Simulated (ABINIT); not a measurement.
# Electron bands of NaHO

NaHO (space group P4/nmm, No. 129); a = 4.410 Å and c = 3.215 Å. The bands below were taken from an LDA calculation by ABINIT (a plane-wave cutoff of 1034 eV). Dots are the computed points. Zero is the top of the valence band.

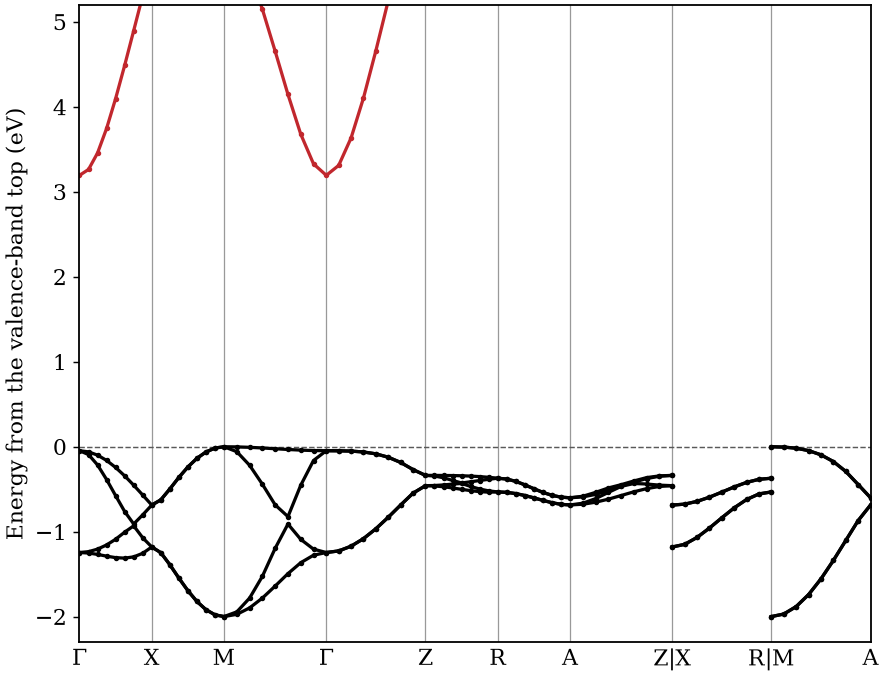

On the lines shown, the highest filled state is at M, the lowest empty one at Γ. The gap between them is 3.19 eV and indirect; the smallest vertical gap is 3.24 eV, at Γ. The top valence bands (4 of them) reach down to −2.0 eV. Gaps from LDA tend to fall short of measured ones, often by a third or more. Whether NaHO takes this structure at room conditions isn't tested here.

Measured cost of this study's runs, whether or not they are used above (ABINIT, LDA, NaHO, 6 atoms, cutoff 38 Ha), all on 4 MPI ranks of Intel Xeon Platinum 8259CL at 2.50GHz (Skylake/Cascade Lake), shared host:

| run | k-mesh | wall time |
| --- | --- | --- |
| SCF | 6×6×6 | 70 s |
| bands | – | 44 s |

Each time is that of one step. Some steps read the files of earlier runs, which need not all be listed here.
